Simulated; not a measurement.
**BSiH3 (triplet): B3LYP, BHLYP, wB97X-V over a scan of the distance B1–H4 along a hydrogen transfer, cc-pVDZ**

Aim: run BSiH3 (triplet) with these functionals over a scan of the distance B1–H4 along a hydrogen transfer, and hold them against the top wave-function level at the same points.

Method: cc-pVDZ, all electrons in the functionals; program: unnamed code, Gaussian basis.

The runs, in order: B3LYP, BHLYP, wB97X-V, at 1.110 Å; 1.194 Å; 1.306 Å; 1.419 Å; 1.532 Å; 1.645 Å; 1.757 Å; 1.870 Å; 1.983 Å.

11 further runs of the same task are left out: 3 for a known fault of the program, 7 that didn't finish, 1 set aside as unsound or not needed.

## Step 1: The system

The geometry derives from fragments relaxed apart (PBE0/def2-TZVP) and kept rigid, so it is no stationary point. A hydrogen atom is moved between rigid fragments.

5 atoms, charge 0, spin multiplicity 3.

Atoms are counted from 1 here; the program's logs count them from 0.

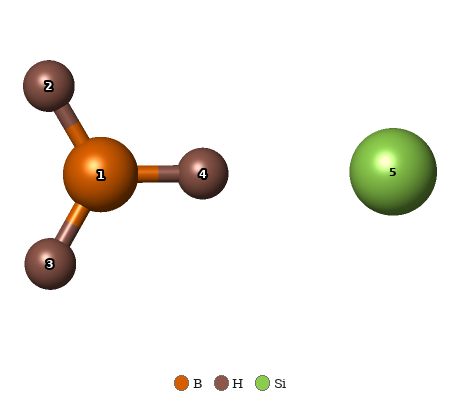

The structure; boron orange, hydrogen brown, silicon green; atoms are numbered from 1 in the order of the file.

Geometry (Å):

```
B    -2.2933    0.0000    0.0000
H    -2.8901    1.0336    0.0000
H    -2.8901   -1.0336    0.0000
H    -1.0999    0.0000    0.0000
Si    1.1297    0.0000    0.0000
```

No dispersion term is added; wB97X-V holds VV10 nonlocal correlation. B3LYP takes the VWN-RPA correlation.

The geometry shown and the zero of energy belong to the point 1.194 Å. The yardstick, UCCSDT(Q), and other wave-function levels (R restricted, U unrestricted, valence and pair active spaces) come from earlier runs.

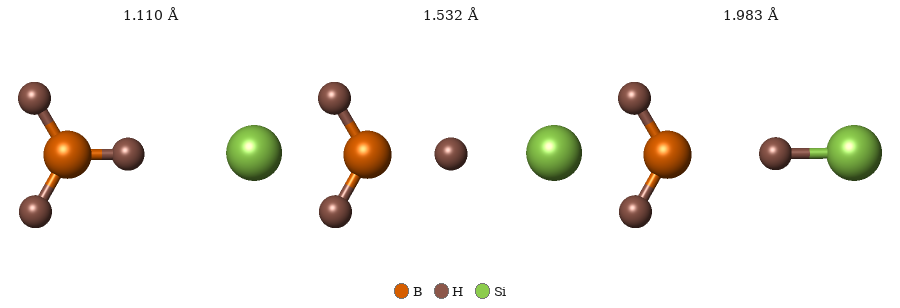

Three points of the scan; sticks are drawn by distance.

## Step 2: B3LYP, 1.110 Å

Contents of in.yaml:

```yaml
crystal:
  periodic: [false, false, false]
  atoms:
    - {symbol: B, position_ang: [-2.291312, 0.000000, 0.000000]}
    - {symbol: H, position_ang: [-2.888045, 1.033571, 0.000000]}
    - {symbol: H, position_ang: [-2.888045, -1.033571, 0.000000]}
    - {symbol: H, position_ang: [-1.181312, 0.000000, 0.000000]}
    - {symbol: Si, position_ang: [1.131688, 0.000000, 0.000000]}
basis:
  gaussian: {orbitals: cc-pVDZ}
magnetization: {spin_polarized: true, initial_magnetization: 2}
hamiltonian: {xc: {name: B3LYP}}
```

Started as:

```bash
dft run in.yaml --threads 1 --pin off --events-out ev --progress --plain --max-ram 2393MiB
```

Standard output, shortened:

```text
Functional definition: B3LYP
  name "B3LYP"
  cite "Stephens, Devlin, Chabalowski & Frisch, J. Phys. Chem. 98, 11623 (1994) doi:10.1021/j100096a001"
  cite "Becke, Phys. Rev. A 38, 3098 (1988) doi:10.1103/PhysRevA.38.3098"
  cite "Lee, Yang & Parr, Phys. Rev. B 37, 785 (1988) doi:10.1103/PhysRevB.37.785"
  cite "Vosko, Wilk & Nusair, Can. J. Phys. 58, 1200 (1980) doi:10.1139/p80-159"
[...]
444 factors; integrals over basis functions are off by at most 1.1e-3 eV
[...]
mean field -8598.73767382 eV, -315.9977810793 hartree, gradient 1.4e-5 eV, S^2 2.003592; 4 other end points of the search recorded, 0 dependent functions left out
reference -8598.73788443 eV, -315.9977888191 hartree; 12, 10 occupied and 35, 37 virtual orbitals, 444 factors
Total energy: -8598.73788443 eV, -315.9977888191 hartree
```

It took 4.2 s on 1 thread of Arm Neoverse V1, shared host.

From the report: ⟨S²⟩ of the determinant 2.004 (pure triplet: 2.00).

## Step 3: B3LYP, 1.194 Å

Contents of in.yaml:

```yaml
crystal:
  periodic: [false, false, false]
  atoms:
    - {symbol: B, position_ang: [-2.293319, 0.000000, 0.000000]}
    - {symbol: H, position_ang: [-2.890052, 1.033571, 0.000000]}
    - {symbol: H, position_ang: [-2.890052, -1.033571, 0.000000]}
    - {symbol: H, position_ang: [-1.099854, 0.000000, 0.000000]}
    - {symbol: Si, position_ang: [1.129681, 0.000000, 0.000000]}
basis:
  gaussian: {orbitals: cc-pVDZ}
magnetization: {spin_polarized: true, initial_magnetization: 2}
hamiltonian: {xc: {name: B3LYP}}
```

Same command.

Standard output, shortened:

```text
Functional definition: B3LYP
  name "B3LYP"
  cite "Stephens, Devlin, Chabalowski & Frisch, J. Phys. Chem. 98, 11623 (1994) doi:10.1021/j100096a001"
  cite "Becke, Phys. Rev. A 38, 3098 (1988) doi:10.1103/PhysRevA.38.3098"
  cite "Lee, Yang & Parr, Phys. Rev. B 37, 785 (1988) doi:10.1103/PhysRevB.37.785"
  cite "Vosko, Wilk & Nusair, Can. J. Phys. 58, 1200 (1980) doi:10.1139/p80-159"
[...]
444 factors; integrals over basis functions are off by at most 1.2e-3 eV
[...]
mean field -8598.88929459 eV, -316.0033530398 hartree, gradient 8.9e-6 eV, S^2 2.003719; 4 other end points of the search recorded, 0 dependent functions left out
reference -8598.88950522 eV, -316.0033607801 hartree; 12, 10 occupied and 35, 37 virtual orbitals, 444 factors
Total energy: -8598.88950522 eV, -316.0033607801 hartree
```

It took 4 s on 1 thread of Arm Neoverse V1, shared host.

From the report: ⟨S²⟩ of the determinant 2.004 (pure triplet: 2.00).

## Step 4: B3LYP, 1.306 Å

Contents of in.yaml:

```yaml
crystal:
  periodic: [false, false, false]
  atoms:
    - {symbol: B, position_ang: [-2.296025, 0.000000, 0.000000]}
    - {symbol: H, position_ang: [-2.892758, 1.033571, 0.000000]}
    - {symbol: H, position_ang: [-2.892758, -1.033571, 0.000000]}
    - {symbol: H, position_ang: [-0.990025, 0.000000, 0.000000]}
    - {symbol: Si, position_ang: [1.126975, 0.000000, 0.000000]}
basis:
  gaussian: {orbitals: cc-pVDZ}
magnetization: {spin_polarized: true, initial_magnetization: 2}
hamiltonian: {xc: {name: B3LYP}}
```

Same command.

Standard output, shortened:

```text
Functional definition: B3LYP
  name "B3LYP"
  cite "Stephens, Devlin, Chabalowski & Frisch, J. Phys. Chem. 98, 11623 (1994) doi:10.1021/j100096a001"
  cite "Becke, Phys. Rev. A 38, 3098 (1988) doi:10.1103/PhysRevA.38.3098"
  cite "Lee, Yang & Parr, Phys. Rev. B 37, 785 (1988) doi:10.1103/PhysRevB.37.785"
  cite "Vosko, Wilk & Nusair, Can. J. Phys. 58, 1200 (1980) doi:10.1139/p80-159"
[...]
444 factors; integrals over basis functions are off by at most 1.4e-3 eV
[...]
mean field -8598.83730380 eV, -316.0014424134 hartree, gradient 2.3e-5 eV, S^2 2.003938; 4 other end points of the search recorded, 0 dependent functions left out
reference -8598.83751464 eV, -316.0014501615 hartree; 12, 10 occupied and 35, 37 virtual orbitals, 444 factors
Total energy: -8598.83751464 eV, -316.0014501615 hartree
```

It took 3.8 s on 1 thread of Arm Neoverse V1, shared host.

From the report: ⟨S²⟩ of the determinant 2.004 (pure triplet: 2.00).

From 1.194 Å: +0.052 eV.

## Step 5: B3LYP, 1.419 Å

Contents of in.yaml:

```yaml
crystal:
  periodic: [false, false, false]
  atoms:
    - {symbol: B, position_ang: [-2.298742, 0.000000, 0.000000]}
    - {symbol: H, position_ang: [-2.895475, 1.033571, 0.000000]}
    - {symbol: H, position_ang: [-2.895475, -1.033571, 0.000000]}
    - {symbol: H, position_ang: [-0.879742, 0.000000, 0.000000]}
    - {symbol: Si, position_ang: [1.124258, 0.000000, 0.000000]}
basis:
  gaussian: {orbitals: cc-pVDZ}
magnetization: {spin_polarized: true, initial_magnetization: 2}
hamiltonian: {xc: {name: B3LYP}}
```

The command is unchanged.

Standard output, shortened:

```text
Functional definition: B3LYP
  name "B3LYP"
  cite "Stephens, Devlin, Chabalowski & Frisch, J. Phys. Chem. 98, 11623 (1994) doi:10.1021/j100096a001"
  cite "Becke, Phys. Rev. A 38, 3098 (1988) doi:10.1103/PhysRevA.38.3098"
  cite "Lee, Yang & Parr, Phys. Rev. B 37, 785 (1988) doi:10.1103/PhysRevB.37.785"
  cite "Vosko, Wilk & Nusair, Can. J. Phys. 58, 1200 (1980) doi:10.1139/p80-159"
[...]
445 factors; integrals over basis functions are off by at most 1.7e-3 eV
[...]
mean field -8598.61510059 eV, -315.9932765961 hartree, gradient 3.4e-6 eV, S^2 2.004220; 5 other end points of the search recorded, 0 dependent functions left out
reference -8598.61531179 eV, -315.9932843575 hartree; 12, 10 occupied and 35, 37 virtual orbitals, 445 factors
Total energy: -8598.61531179 eV, -315.9932843575 hartree
```

It took 3.7 s on 1 thread of Arm Neoverse V1, shared host.

From the report: ⟨S²⟩ of the determinant 2.004 (pure triplet: 2.00).

From 1.194 Å: +0.274 eV.

## Step 6: B3LYP, 1.532 Å

Contents of in.yaml:

```yaml
crystal:
  periodic: [false, false, false]
  atoms:
    - {symbol: B, position_ang: [-2.301459, 0.000000, 0.000000]}
    - {symbol: H, position_ang: [-2.898192, 1.033571, 0.000000]}
    - {symbol: H, position_ang: [-2.898192, -1.033571, 0.000000]}
    - {symbol: H, position_ang: [-0.769459, 0.000000, 0.000000]}
    - {symbol: Si, position_ang: [1.121541, 0.000000, 0.000000]}
basis:
  gaussian: {orbitals: cc-pVDZ}
magnetization: {spin_polarized: true, initial_magnetization: 2}
hamiltonian: {xc: {name: B3LYP}}
```

The command is unchanged.

Standard output, shortened:

```text
Functional definition: B3LYP
  name "B3LYP"
  cite "Stephens, Devlin, Chabalowski & Frisch, J. Phys. Chem. 98, 11623 (1994) doi:10.1021/j100096a001"
  cite "Becke, Phys. Rev. A 38, 3098 (1988) doi:10.1103/PhysRevA.38.3098"
  cite "Lee, Yang & Parr, Phys. Rev. B 37, 785 (1988) doi:10.1103/PhysRevB.37.785"
  cite "Vosko, Wilk & Nusair, Can. J. Phys. 58, 1200 (1980) doi:10.1139/p80-159"
[...]
447 factors; integrals over basis functions are off by at most 1.8e-3 eV
[...]
mean field -8598.30841478 eV, -315.9820061002 hartree, gradient 1.8e-5 eV, S^2 2.004575; 9 other end points of the search recorded, 0 dependent functions left out
reference -8598.30862613 eV, -315.9820138675 hartree; 12, 10 occupied and 35, 37 virtual orbitals, 447 factors
Total energy: -8598.30862613 eV, -315.9820138675 hartree
```

Run time: 4.9 s. Hardware: 1 thread of Arm Neoverse V1, shared host.

From the report: ⟨S²⟩ of the determinant 2.005 (pure triplet: 2.00).

From 1.194 Å: +0.581 eV.

## Step 7: B3LYP, 1.645 Å

Contents of in.yaml:

```yaml
crystal:
  periodic: [false, false, false]
  atoms:
    - {symbol: B, position_ang: [-2.304176, 0.000000, 0.000000]}
    - {symbol: H, position_ang: [-2.900909, 1.033571, 0.000000]}
    - {symbol: H, position_ang: [-2.900909, -1.033571, 0.000000]}
    - {symbol: H, position_ang: [-0.659176, 0.000000, 0.000000]}
    - {symbol: Si, position_ang: [1.118824, 0.000000, 0.000000]}
basis:
  gaussian: {orbitals: cc-pVDZ}
magnetization: {spin_polarized: true, initial_magnetization: 2}
hamiltonian: {xc: {name: B3LYP}}
```

Launched as before.

Standard output, shortened:

```text
Functional definition: B3LYP
  name "B3LYP"
  cite "Stephens, Devlin, Chabalowski & Frisch, J. Phys. Chem. 98, 11623 (1994) doi:10.1021/j100096a001"
  cite "Becke, Phys. Rev. A 38, 3098 (1988) doi:10.1103/PhysRevA.38.3098"
  cite "Lee, Yang & Parr, Phys. Rev. B 37, 785 (1988) doi:10.1103/PhysRevB.37.785"
  cite "Vosko, Wilk & Nusair, Can. J. Phys. 58, 1200 (1980) doi:10.1139/p80-159"
[...]
447 factors; integrals over basis functions are off by at most 1.7e-3 eV
[...]
mean field -8597.96450152 eV, -315.9693675213 hartree, gradient 6.2e-6 eV, S^2 2.004997; 9 other end points of the search recorded, 0 dependent functions left out
reference -8597.96471151 eV, -315.9693752381 hartree; 12, 10 occupied and 35, 37 virtual orbitals, 447 factors
Total energy: -8597.96471151 eV, -315.9693752381 hartree
```

Run time: 5.5 s. Hardware: 1 thread of Arm Neoverse V1, shared host.

From the report: ⟨S²⟩ of the determinant 2.005 (pure triplet: 2.00).

From 1.194 Å: +0.925 eV.

## Step 8: B3LYP, 1.757 Å

Contents of in.yaml:

```yaml
crystal:
  periodic: [false, false, false]
  atoms:
    - {symbol: B, position_ang: [-2.306869, 0.000000, 0.000000]}
    - {symbol: H, position_ang: [-2.903602, 1.033571, 0.000000]}
    - {symbol: H, position_ang: [-2.903602, -1.033571, 0.000000]}
    - {symbol: H, position_ang: [-0.549869, 0.000000, 0.000000]}
    - {symbol: Si, position_ang: [1.116131, 0.000000, 0.000000]}
basis:
  gaussian: {orbitals: cc-pVDZ}
magnetization: {spin_polarized: true, initial_magnetization: 2}
hamiltonian: {xc: {name: B3LYP}}
```

Same command.

Standard output, shortened:

```text
Functional definition: B3LYP
  name "B3LYP"
  cite "Stephens, Devlin, Chabalowski & Frisch, J. Phys. Chem. 98, 11623 (1994) doi:10.1021/j100096a001"
  cite "Becke, Phys. Rev. A 38, 3098 (1988) doi:10.1103/PhysRevA.38.3098"
  cite "Lee, Yang & Parr, Phys. Rev. B 37, 785 (1988) doi:10.1103/PhysRevB.37.785"
  cite "Vosko, Wilk & Nusair, Can. J. Phys. 58, 1200 (1980) doi:10.1139/p80-159"
[...]
448 factors; integrals over basis functions are off by at most 1.9e-3 eV
[...]
mean field -8597.60429146 eV, -315.9561300457 hartree, gradient 7.0e-6 eV, S^2 2.005319; 14 other end points of the search recorded, 0 dependent functions left out
reference -8597.60449714 eV, -315.9561376041 hartree; 12, 10 occupied and 35, 37 virtual orbitals, 448 factors
Total energy: -8597.60449714 eV, -315.9561376041 hartree
```

Run time: 9.5 s. Hardware: 1 thread of Arm Neoverse V1, shared host.

From the report: ⟨S²⟩ of the determinant 2.005 (pure triplet: 2.00).

From 1.194 Å: +1.285 eV.

## Step 9: B3LYP, 1.870 Å

Contents of in.yaml:

```yaml
crystal:
  periodic: [false, false, false]
  atoms:
    - {symbol: B, position_ang: [-2.309586, 0.000000, 0.000000]}
    - {symbol: H, position_ang: [-2.906319, 1.033571, 0.000000]}
    - {symbol: H, position_ang: [-2.906319, -1.033571, 0.000000]}
    - {symbol: H, position_ang: [-0.439586, 0.000000, 0.000000]}
    - {symbol: Si, position_ang: [1.113414, 0.000000, 0.000000]}
basis:
  gaussian: {orbitals: cc-pVDZ}
magnetization: {spin_polarized: true, initial_magnetization: 2}
hamiltonian: {xc: {name: B3LYP}}
```

Same command.

Standard output, shortened:

```text
Functional definition: B3LYP
  name "B3LYP"
  cite "Stephens, Devlin, Chabalowski & Frisch, J. Phys. Chem. 98, 11623 (1994) doi:10.1021/j100096a001"
  cite "Becke, Phys. Rev. A 38, 3098 (1988) doi:10.1103/PhysRevA.38.3098"
  cite "Lee, Yang & Parr, Phys. Rev. B 37, 785 (1988) doi:10.1103/PhysRevB.37.785"
  cite "Vosko, Wilk & Nusair, Can. J. Phys. 58, 1200 (1980) doi:10.1139/p80-159"
[...]
448 factors; integrals over basis functions are off by at most 1.4e-3 eV
[...]
mean field -8597.21212301 eV, -315.9417181210 hartree, gradient 2.5e-6 eV, S^2 2.010018; 18 other end points of the search recorded, 0 dependent functions left out
reference -8597.21232874 eV, -315.9417256814 hartree; 12, 10 occupied and 35, 37 virtual orbitals, 448 factors
Total energy: -8597.21232874 eV, -315.9417256814 hartree
```

It took 15 s on 1 thread of Arm Neoverse V1, shared host.

From the report: ⟨S²⟩ of the determinant 2.010 (pure triplet: 2.00).

From 1.194 Å: +1.677 eV.

## Step 10: B3LYP, 1.983 Å

Contents of in.yaml:

```yaml
crystal:
  periodic: [false, false, false]
  atoms:
    - {symbol: B, position_ang: [-2.312303, 0.000000, 0.000000]}
    - {symbol: H, position_ang: [-2.909036, 1.033571, 0.000000]}
    - {symbol: H, position_ang: [-2.909036, -1.033571, 0.000000]}
    - {symbol: H, position_ang: [-0.329303, 0.000000, 0.000000]}
    - {symbol: Si, position_ang: [1.110697, 0.000000, 0.000000]}
basis:
  gaussian: {orbitals: cc-pVDZ}
magnetization: {spin_polarized: true, initial_magnetization: 2}
hamiltonian: {xc: {name: B3LYP}}
```

Same command.

Standard output, shortened:

```text
Functional definition: B3LYP
  name "B3LYP"
  cite "Stephens, Devlin, Chabalowski & Frisch, J. Phys. Chem. 98, 11623 (1994) doi:10.1021/j100096a001"
  cite "Becke, Phys. Rev. A 38, 3098 (1988) doi:10.1103/PhysRevA.38.3098"
  cite "Lee, Yang & Parr, Phys. Rev. B 37, 785 (1988) doi:10.1103/PhysRevB.37.785"
  cite "Vosko, Wilk & Nusair, Can. J. Phys. 58, 1200 (1980) doi:10.1139/p80-159"
[...]
448 factors; integrals over basis functions are off by at most 1.9e-3 eV
[...]
mean field -8596.92052735 eV, -315.9310021782 hartree, gradient 6.9e-6 eV, S^2 2.006345; 12 other end points of the search recorded, 0 dependent functions left out
reference -8596.92075114 eV, -315.9310104020 hartree; 12, 10 occupied and 35, 37 virtual orbitals, 448 factors
Total energy: -8596.92075114 eV, -315.9310104020 hartree
```

Run time: 12 s. Hardware: 1 thread of Arm Neoverse V1, shared host.

From the report: ⟨S²⟩ of the determinant 2.006 (pure triplet: 2.00).

From 1.194 Å: +1.969 eV.

## Step 11: BHLYP, 1.110 Å

Contents of in.yaml:

```yaml
crystal:
  periodic: [false, false, false]
  atoms:
    - {symbol: B, position_ang: [-2.291312, 0.000000, 0.000000]}
    - {symbol: H, position_ang: [-2.888045, 1.033571, 0.000000]}
    - {symbol: H, position_ang: [-2.888045, -1.033571, 0.000000]}
    - {symbol: H, position_ang: [-1.181312, 0.000000, 0.000000]}
    - {symbol: Si, position_ang: [1.131688, 0.000000, 0.000000]}
basis:
  gaussian: {orbitals: cc-pVDZ}
magnetization: {spin_polarized: true, initial_magnetization: 2}
hamiltonian: {xc: {name: BHLYP}}
```

The command is unchanged.

Standard output, shortened:

```text
Functional definition: BHLYP
  name "BHLYP"
  cite "Becke, J. Chem. Phys. 98, 1372 (1993) doi:10.1063/1.464304"
  cite "Becke, Phys. Rev. A 38, 3098 (1988) doi:10.1103/PhysRevA.38.3098"
  cite "Lee, Yang & Parr, Phys. Rev. B 37, 785 (1988) doi:10.1103/PhysRevB.37.785"
[...]
444 factors; integrals over basis functions are off by at most 1.1e-3 eV
[...]
mean field -8597.77068971 eV, -315.9622450686 hartree, gradient 6.4e-6 eV, S^2 2.005286; 2 other end points of the search recorded, 0 dependent functions left out
reference -8597.77083242 eV, -315.9622503132 hartree; 12, 10 occupied and 35, 37 virtual orbitals, 444 factors
Total energy: -8597.77083242 eV, -315.9622503132 hartree
```

It took 2 s on 1 thread of Arm Neoverse V1, shared host.

From the report: ⟨S²⟩ of the determinant 2.005 (pure triplet: 2.00).

[end of part 1 of 3]
